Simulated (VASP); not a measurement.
## GW on SnS2 (Berndtite-2T)

How does the gap of SnS2 (Berndtite-2T) change from the starting functional to GW? The cell is of the CdI2 type, one of the forms listed for this formula. The start is a cell from a database of measured crystal structures.

Calculated with VASP 6.6.1; PBE; plane waves and PAW (Sn_d_GW, S_GW), in the first sound run; inputs show where later runs differ.

The database entry behind the starting cell differs from later determinations by our own check (c about 0.5 % short), so it need not match the best structure at ambient conditions.

## 1. The starting structure

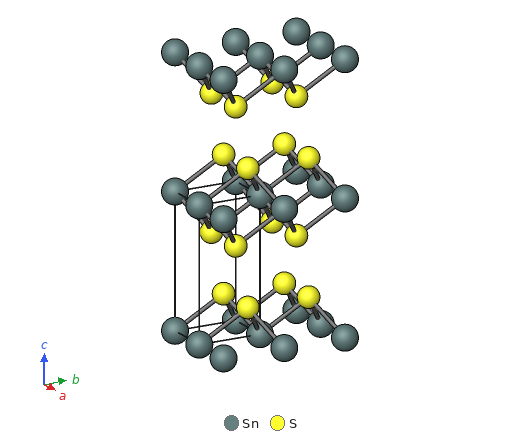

The starting structure, seen slightly off an axis (tin teal, sulfur yellow). 2×2×2 cells are drawn. Bonds to atoms that aren't drawn are left out. Some periodic images of atoms are drawn too.

Coordinates:

```xyz
3
Lattice="3.6390 0.0000 0.0000 -1.8195 3.1515 0.0000 0.0000 0.0000 5.8680" Properties=species:S:1:pos:R:3 pbc="T T T"
Sn    0.0000    0.0000    0.0000
S     0.0000    2.1010    1.4670
S     1.8195    1.0505    4.4010
```

## 2. Ground state

The orbitals come from a self-consistent PBE run with a tight EDIFF and a narrow smearing. KPOINTS_OPT adds the bands along a path, which shows whether the mesh holds the band edges.

Input file INCAR:

```
SYSTEM = SnS2
PREC = Accurate
ENCUT = 300
EDIFF = 1E-08
NELM = 100
ISMEAR = 0
SIGMA = 0.01
LREAL = .FALSE.
ALGO = Normal
GGA = PE
NBANDS = 19
LORBIT = 11
LWAVE = .TRUE.
LCHARG = .FALSE.
KPAR = 8
```

Input file POSCAR:

```
SnS2
1.0
    3.6390000000      0.0000000000      0.0000000000
   -1.8195000000      3.1514664444      0.0000000000
    0.0000000000      0.0000000000      5.8680000000
Sn S
1 2
Direct
    0.0000000000      0.0000000000      0.0000000000
    0.3333333333      0.6666666667      0.2500000000
    0.6666666667      0.3333333333      0.7500000000
```

Input file KPOINTS:

```
Automatic mesh
0
Gamma
6 6 4
0 0 0
```

Input file KPOINTS_OPT:

```
Line mode
12
Line-mode
Reciprocal
  0.00000000   0.00000000   0.00000000 GAMMA
  0.50000000   0.00000000   0.00000000 M

  0.50000000   0.00000000   0.00000000 M
  0.33333333   0.33333333   0.00000000 K

  0.33333333   0.33333333   0.00000000 K
  0.00000000   0.00000000   0.00000000 GAMMA

  0.00000000   0.00000000   0.00000000 GAMMA
  0.00000000   0.00000000   0.50000000 A

  0.00000000   0.00000000   0.50000000 A
  0.50000000   0.00000000   0.50000000 L

  0.50000000   0.00000000   0.50000000 L
  0.33333333   0.33333333   0.50000000 H

  0.33333333   0.33333333   0.50000000 H
  0.00000000   0.00000000   0.50000000 A

  0.50000000   0.00000000   0.50000000 L
  0.50000000   0.00000000   0.00000000 M

  0.33333333   0.33333333   0.00000000 K
  0.33333333   0.33333333   0.50000000 H
```

Potentials, in the order of the species: Sn_d_GW and S_GW (PBE family, release 64).

The run is started by

```bash
$ mpirun -np 8 vasp_std
```

The program printed:

```text
[banner, memory and clock lines left out]
running    8 mpi-ranks, on    1 nodes
 distrk:  each k-point on    1 cores,    8 groups
 distr:  one band on    1 cores,    1 groups

 POSCAR found type information on POSCAR SnS
 POSCAR found :  2 types and       3 ions
|                                                                             |
|           W    W    AA    RRRRR   N    N  II  N    N   GGGG   !!!           |
|           W    W   A  A   R    R  NN   N  II  NN   N  G    G  !!!           |
|           W    W  A    A  R    R  N N  N  II  N N  N  G       !!!           |
|           W WW W  AAAAAA  RRRRR   N  N N  II  N  N N  G  GGG   !            |
|           WW  WW  A    A  R   R   N   NN  II  N   NN  G    G                |
|           W    W  A    A  R    R  N    N  II  N    N   GGGG   !!!           |
|                                                                             |
|     For optimal performance we recommend to set                             |
|       NCORE = 2 up to number-of-cores-per-socket                            |
|     NCORE specifies how many cores store one orbital (NPAR=cpu/NCORE).      |
|     This setting can greatly improve the performance of VASP for DFT.       |
|     The default, NCORE=1 might be grossly inefficient on modern             |
|     multi-core architectures or massively parallel machines. Do your        |
|     Unfortunately you need to use the default for GW and RPA                |
|     calculations (for HF NCORE is supported but not extensively tested      |
|     yet).                                                                   |
|                                                                             |

 LDA part: xc-table for (Slater+PW92), standard interpolation
 POSCAR, INCAR and KPOINTS ok, starting setup
 FFT: planning ... GRIDC
 FFT: planning ... GRID_SOFT
 FFT: planning ... GRID
 WAVECAR not read
 entering main loop
       N       E                     dE             d eps       ncg     rms          rms(c)
DAV:   1     0.144809933433E+03    0.14481E+03   -0.87937E+03  1294   0.375E+03
DAV:   2    -0.115156689238E+01   -0.14596E+03   -0.14021E+03  1517   0.657E+02
DAV:   3    -0.132907743382E+02   -0.12139E+02   -0.12062E+02  1490   0.107E+02
DAV:   4    -0.136118523527E+02   -0.32108E+00   -0.32061E+00  1591   0.139E+01
DAV:   5    -0.136236954680E+02   -0.11843E-01   -0.11841E-01  1434   0.212E+00    0.908E+00
DAV:   6    -0.131270638598E+02    0.49663E+00   -0.10214E+00  1525   0.308E+01    0.564E+00
DAV:   7    -0.130896846324E+02    0.37379E-01   -0.27508E-01  1328   0.649E+00    0.215E+00
DAV:   8    -0.130898272840E+02   -0.14265E-03   -0.30298E-02  1256   0.458E+00    0.147E-01
DAV:   9    -0.130893370632E+02    0.49022E-03   -0.51648E-03  1320   0.172E+00    0.786E-02
DAV:  10    -0.130894735269E+02   -0.13646E-03   -0.87279E-04  1550   0.225E-01    0.307E-02
DAV:  11    -0.130894700854E+02    0.34415E-05   -0.66404E-05  1428   0.732E-02    0.113E-02
DAV:  12    -0.130894788239E+02   -0.87385E-05   -0.13045E-05  1098   0.434E-02    0.401E-03
DAV:  13    -0.130894787741E+02    0.49798E-07   -0.20418E-06  1482   0.252E-02    0.182E-03
DAV:  14    -0.130894787903E+02   -0.16159E-07   -0.32701E-07  1102   0.470E-03    0.524E-04
DAV:  15    -0.130894787441E+02    0.46183E-07   -0.42627E-08  1266   0.385E-03    0.103E-04
DAV:  16    -0.130894787351E+02    0.89749E-08   -0.41213E-09   743   0.655E-04
   1 F= -.13089479E+02 E0= -.13089479E+02  d E =-.140287E-71
 Start KPOINTS_OPT (optional k-point list driver)
k-point batch [1-24\108]
       N       E                     dE             ncg
DAV:   1    -0.752444760221E+03   -0.13346E+05     1270
DAV:   2    -0.422199350478E+04   -0.34695E+04     1512
DAV:   3    -0.451564069868E+04   -0.29365E+03     1450
DAV:   4    -0.452378891221E+04   -0.81482E+01     1616
DAV:   5    -0.452417753840E+04   -0.38863E+00     1426
DAV:   6    -0.452419455467E+04   -0.17016E-01     1656
DAV:   7    -0.452419477350E+04   -0.21883E-03     1338
DAV:   8    -0.452419478276E+04   -0.92658E-05     1546
DAV:   9    -0.452419478304E+04   -0.27298E-06     1400
DAV:  10    -0.452419478305E+04   -0.12747E-07     1093
DAV:  11    -0.452419478305E+04   -0.45475E-11      908
[...]
k-point batch [97-108\108]
       N       E                     dE             ncg
DAV:   1     0.789479657143E+04   -0.91686E+04      613
DAV:   2     0.615449842963E+04   -0.17403E+04      743
DAV:   3     0.600332799433E+04   -0.15117E+03      761
DAV:   4     0.599935633721E+04   -0.39717E+01      818
DAV:   5     0.599916461318E+04   -0.19172E+00      736
DAV:   6     0.599916061119E+04   -0.40020E-02      823
DAV:   7     0.599916054917E+04   -0.62022E-04      696
DAV:   8     0.599916054690E+04   -0.22677E-05      837
DAV:   9     0.599916054684E+04   -0.65355E-07      688
DAV:  10     0.599916054684E+04   -0.20227E-08      544
 writing wavefunctions
```

Wall time 7.4 s (8 MPI ranks of Intel Xeon 6975P-C (Granite Rapids), shared host); peak memory 1.4 GiB.

The logs omit lines about the potential files and the build; timing stands in the text.

From OUTCAR (step 2):

```text
ion  position               nearest neighbor table
   1  0.000  0.000  0.000-   2 2.56   3 2.56   3 2.56   2 2.56   3 2.56   2 2.56
   2  0.333  0.667  0.250-   1 2.56   1 2.56   1 2.56
   3  0.667  0.333  0.750-   1 2.56   1 2.56   1 2.56

  LATTYP: Found a hexagonal cell.
 ALAT       =     3.6390000000
 C/A-ratio  =     1.6125309151

 Subroutine GETGRP returns: Found 12 space group operations
 (whereof 12 operations were pure point group operations)

The static configuration has the point symmetry D_3d.

 Found     24 irreducible k-points:

   k-points           NKPTS =     24   k-points in BZ     NKDIM =     24   number of bands    NBANDS=     19

   dimension x,y,z NGX =    24 NGY =   24 NGZ =   36
   dimension x,y,z NGXF=    48 NGYF=   48 NGZF=   72

   ENCUT  =  300.0 eV  22.05 Ry    4.70 a.u.   5.14  5.14  8.29*2*pi/ulx,y,z

   NELECT =      26.0000    total number of electrons

 k-points in reciprocal lattice and weights: Automatic mesh
   0.00000000  0.00000000  0.00000000       0.007
   0.16666667  0.00000000  0.00000000       0.042
   0.33333333  0.00000000  0.00000000       0.042
   0.50000000  0.00000000  0.00000000       0.021
   0.16666667  0.16666667  0.00000000       0.042
   0.33333333  0.16666667  0.00000000       0.083
   0.33333333  0.33333333  0.00000000       0.014
   0.00000000  0.00000000  0.25000000       0.014
   0.16666667  0.00000000  0.25000000       0.042
[...]
0.33333333  0.16666667  0.50000000       0.083
   0.33333333  0.33333333  0.50000000       0.014

 average (electrostatic) potential at core
       1 -76.3422       2 -89.9110       3 -89.9110

 E-fermi :   3.9955

 k-point     1 :       0.0000    0.0000    0.0000
  band No.  band energies     occupation
    ...
      9       3.2092      2.00000
     10       3.2092      2.00000
     11       3.4919      2.00000
     12       3.4919      2.00000
     13       3.8709      2.00000
     14       5.8345      0.00000
     15       7.5158      0.00000
     16       9.3026      0.00000
     17       9.3026      0.00000
     18      12.7922      0.00000
    ...

 k-point     2 :       0.1667    0.0000    0.0000
  band No.  band energies     occupation
    ...
      9       1.3259      2.00000
     10       2.4389      2.00000
     11       2.4602      2.00000
     12       3.7307      2.00000
     13       3.8255      2.00000
     14       6.7751      0.00000
     15       8.3445      0.00000
     16       9.3788      0.00000
     17       9.7903      0.00000
     18      11.7480      0.00000
    ...

 k-point     3 :       0.3333    0.0000    0.0000
  band No.  band energies     occupation
    ...
      9      -0.1231      2.00000
     10       1.1384      2.00000
     11       1.6075      2.00000
     12       3.3914      2.00000
     13       3.6473      2.00000
     14       5.9995      0.00000
     15       8.5704      0.00000
     16      10.0826      0.00000
     17      10.1945      0.00000
     18      11.1114      0.00000
    ...

  Total        1.6100094      1.6100094      1.4015315     -0.0000000      0.0000000      0.0000000
  in kB       38.3313527     38.3313527     33.3678789     -0.0000000      0.0000000      0.0000000
  external PRESSURE =      36.6768614 kB  Pullay stress =       0.0000000 kB

  energy-cutoff  :      300.00
  volume of cell :       67.30
      direct lattice vectors                 reciprocal lattice vectors
     3.639000000  0.000000000  0.000000000     0.274800769  0.158656298  0.000000000
    -1.819500000  3.151466444  0.000000000     0.000000000  0.317312596  0.000000000
     0.000000000  0.000000000  5.868000000     0.000000000  0.000000000  0.170415815

 POSITION                                       TOTAL-FORCE (eV/Angst)
 -----------------------------------------------------------------------------------
      0.00000      0.00000      0.00000        -0.000000      0.000000      0.000000
     -0.00000      2.10098      1.46700         0.000000     -0.000000      0.248876
      1.81950      1.05049      4.40100        -0.000000      0.000000     -0.248876
 -----------------------------------------------------------------------------------
    total drift:                               -0.000000      0.000000      0.000000

  FREE ENERGIE OF THE ION-ELECTRON SYSTEM (eV)
  ---------------------------------------------------
  free  energy   TOTEN  =       -13.0894787351 eV

  energy  without entropy=      -13.0894787351  energy(sigma->0) =      -13.08947874

 total charge
# of ion       s       p       d       f       tot
--------------------------------------------------
    1        0.974   0.988  10.243   0.054  12.258
    2        1.365   2.319   0.031   0.000   3.715
    3        1.365   2.319   0.031   0.000   3.715
--------------------------------------------------
tot          3.704   5.625  10.305   0.054  19.688

[... 3 further parts left out ...]
```

Numbers from this step:

| Quantity | Value |
| --- | --- |
| free energy (TOTEN) | -13.09 eV |
| Fermi energy | 3.995 eV |
| pressure | 3.668 GPa |
| least gap on mesh and path | 1.417 eV |
| least direct gap on mesh and path | 1.940 eV |

The highest empty bands on the path are converged less tightly, to about 0.1 eV. The electronic bands at the labelled points (eV, zero at the valence-band top; v1 is the highest filled band, c1 the lowest empty one):

```
    point     v4     v3     v2     v1    c1    c2    c3    c4
        Γ  -0.67  -0.39  -0.39  -0.01  1.95  3.63  5.42  5.42
        M  -2.78  -2.60  -1.06  -0.31  1.71  4.46  5.92  6.11
        K  -3.60  -3.26  -1.44  -1.44  2.03  6.97  6.97  7.74
        Γ  -0.67  -0.39  -0.39  -0.01  1.95  3.63  5.42  5.42
        A  -0.76  -0.76  -0.25  -0.25  3.11  3.72  5.16  5.16
        L  -2.43  -1.84  -0.76  -0.67  1.49  4.67  5.53  6.36
        H  -4.13  -3.64  -0.37  -0.37  3.07  5.36  5.36  7.09
        A  -0.76  -0.76  -0.25  -0.25  3.11  3.72  5.16  5.16
jump to L  -2.43  -1.84  -0.76  -0.67  1.49  4.67  5.53  6.36
        M  -2.78  -2.60  -1.06  -0.31  1.71  4.46  5.92  6.11
jump to K  -3.60  -3.26  -1.44  -1.44  2.03  6.97  6.97  7.74
        H  -4.13  -3.64  -0.37  -0.37  3.07  5.36  5.36  7.09
```

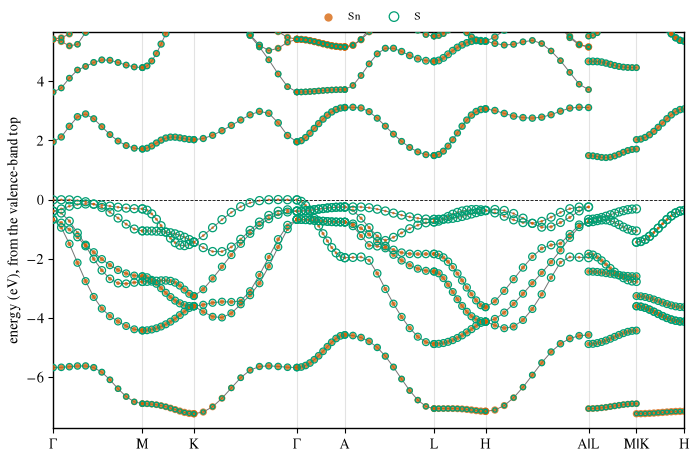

Electronic bands along the path; dots are coloured as in the legend, and their area grows with the weight.

The cell has a gap of 1.42 eV on mesh and path and a pressure of +3.7 GPa, which holds the misfit of the given cell and coordinates with this functional, and any error of cutoff, mesh and data sets. Spin-orbit coupling is left out, which can shift or reorder these edges. Forces of up to 0.25 eV/Å remain in these settings.

## 3. Empty bands, functional PBE

The next step needs empty bands that the ground-state run didn't converge, so the Hamiltonian is diagonalised exactly for NBANDS bands, in a single step. LOPTICS writes the k-derivatives of the orbitals (WAVEDER), which give the long-wavelength limit of the screening.

Input file INCAR:

```
SYSTEM = SnS2
PREC = Accurate
ENCUT = 300
ISMEAR = 0
SIGMA = 0.01
LREAL = .FALSE.
GGA = PE
NBANDS = 440
ALGO = Exact
NELM = 1
LWAVE = .TRUE.
LCHARG = .FALSE.
LOPTICS = .TRUE.
NEDOS = 1000
CSHIFT = 0.1
```

POSCAR is that of step 2.

KPOINTS is that of step 2.

The run is started by

```bash
$ mpirun -np 8 vasp_std
```

The program printed:

```text
[banner, memory and clock lines left out]
running    8 mpi-ranks, on    1 nodes
 distrk:  each k-point on    8 cores,    1 groups
 distr:  one band on    1 cores,    8 groups

 POSCAR found type information on POSCAR SnS
 POSCAR found :  2 types and       3 ions
 [... a notice as in an earlier step ...]

 LDA part: xc-table for (Slater+PW92), standard interpolation
 found WAVECAR, reading the header
  number of bands has changed, file:    19 present:   440
  trying to continue reading WAVECAR, but it might fail
 POSCAR, INCAR and KPOINTS ok, starting setup
 FFT: planning ... GRIDC
 FFT: planning ... GRID_SOFT
 FFT: planning ... GRID
 reading WAVECAR
 random initialization beyond band           19
 the WAVECAR file was read successfully
 initial charge from wavefunction
 entering main loop
       N       E                     dE             d eps       ncg     rms          rms(c)
DIA:   1    -0.130894787496E+02   -0.13089E+02    0.00000E+00     0   0.000E+00
   1 F= -.13089479E+02 E0= -.13089479E+02  d E =-.549316E-96
 writing wavefunctions
 optical routines
 imaginary and real dielectric function
 recalculating local potential from charge density
 direction            1
 direction            2
 direction            3
```

It took 7.6 s on 8 MPI ranks; peak memory 1.5 GiB; 45 s of CPU time.

Parts of OUTCAR (step 3):

```text
The static configuration has the point symmetry D_3d.

 Found     24 irreducible k-points:

   k-points           NKPTS =     24   k-points in BZ     NKDIM =     24   number of bands    NBANDS=    440

   NELECT =      26.0000    total number of electrons

 E-fermi :   4.0163

 k-point     2 :       0.1667    0.0000    0.0000
  band No.  band energies     occupation
    ...
      9       1.3260      2.00000
     10       2.4389      2.00000
     11       2.4602      2.00000
     12       3.7307      2.00000
     13       3.8255      2.00000
     14       6.7751      0.00000
     15       8.3445      0.00000
     16       9.3788      0.00000
     17       9.7903      0.00000
     18      11.7480      0.00000
    ...

 k-point     3 :       0.3333    0.0000    0.0000
  band No.  band energies     occupation
    ...
      9      -0.1230      2.00000
     10       1.1384      2.00000
     11       1.6075      2.00000
     12       3.3914      2.00000
     13       3.6473      2.00000
     14       5.9995      0.00000
     15       8.5704      0.00000
     16      10.0826      0.00000
     17      10.1945      0.00000
     18      11.1114      0.00000
    ...

  Total        1.6102457      1.6102457      1.4017694     -0.0000000      0.0000000      0.0000000
  in kB       38.3369787     38.3369787     33.3735424     -0.0000000      0.0000000      0.0000000
  external PRESSURE =      36.6824999 kB  Pullay stress =       0.0000000 kB

 POSITION                                       TOTAL-FORCE (eV/Angst)
 -----------------------------------------------------------------------------------
      0.00000      0.00000      0.00000         0.000000      0.000000      0.000000
     -0.00000      2.10098      1.46700        -0.000000     -0.000000      0.248861
      1.81950      1.05049      4.40100        -0.000000      0.000000     -0.248861
 -----------------------------------------------------------------------------------
    total drift:                               -0.000000      0.000000      0.000000

  FREE ENERGIE OF THE ION-ELECTRON SYSTEM (eV)
  ---------------------------------------------------
  free  energy   TOTEN  =       -13.0894787496 eV

  energy  without entropy=      -13.0894787496  energy(sigma->0) =      -13.08947875

 plasma frequency squared (from intraband transitions) (eV^2)
  --------------------------------------------------------------------------------------
       0.000       0.000       0.000
       0.000       0.000       0.000
       0.000       0.000       0.000

[... 12 parts as in an earlier step ...]
```

WAVECAR now holds 440 bands for 26 electrons. Its independent-particle dielectric tensor has xx, yy, zz = 9.5, 9.5, 8.5 on this mesh, which isn't tested for convergence in mesh or bands and lacks local fields.

(Continued in part 2 of 4.)

[Lines on the potential files, build, host, timing and source positions are cut from VASP's logs without a mark.]

[Logs are printed without paths, hosts, clocks, repeated set-up lines and the standing remarks that a program may print on its own settings, such as how far it seeks lower states.]

[Hosts, paths, dates, database ids (printed as entryN), source tags and the programs' standing remarks are cut or masked in the printed files.]

[Pressures printed for these runs are not shown converged in the cutoff: they can be off by several GPa and have the wrong sign.]

[In band tables of VASP the shares of atoms and orbitals are scaled to a sum of 1 inside the atoms' spheres.]
